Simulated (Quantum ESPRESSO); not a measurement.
# BaS and BaTe: how the bands change down the column

BaS and BaTe in one structure type (Fm3̄m), both computed with PBEsol in Quantum ESPRESSO. They differ in one element alone, S and Te, which stand in one column of the periodic table. Each panel has its zero at its own valence-band top.

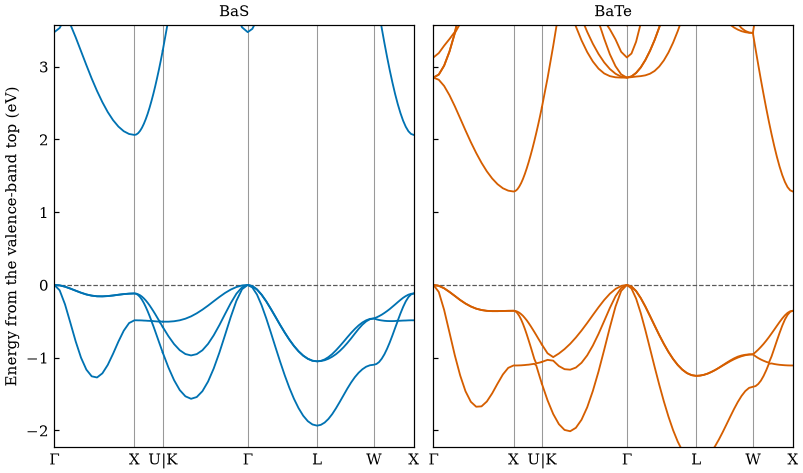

| compound | a (Å) | gap on the path (eV) | kind | valence top | conduction bottom |
| --- | --- | --- | --- | --- | --- |
| BaS | 6.39 | 2.06 | indirect | Γ | X |
| BaTe | 6.82 | 1.28 | indirect | Γ | X |

From BaS to BaTe the gap falls, from 2.06 to 1.28 eV. Both gaps are indirect on this path. Spin–orbit coupling is left out, which matters most for the heaviest of them.

Measured cost of this study's runs, whether or not they are used above (Quantum ESPRESSO's pw.x, PBEsol, 2 atoms, cutoff 544.2 eV), on shared hosts:

| run | formula | k-mesh | hardware | wall time |
| --- | --- | --- | --- | --- |
| SCF | BaS | 8×8×8 | 4 MPI ranks of Intel Xeon at 2.60GHz (Ice Lake) | 6.5 s |
| bands at fixed density | BaS | – | 4 MPI ranks of Intel Xeon at 2.60GHz (Ice Lake) | 12 s |
| SCF | BaTe | 8×8×8 | 4 MPI ranks of Arm Neoverse V1 | 7.5 s |
| bands at fixed density | BaTe | – | 4 MPI ranks of Arm Neoverse V1 | 19 s |

Each time is that of one step. Some steps read the files of earlier runs, which need not all be listed here.

[This study's Quantum ESPRESSO runs used version 7.5.]
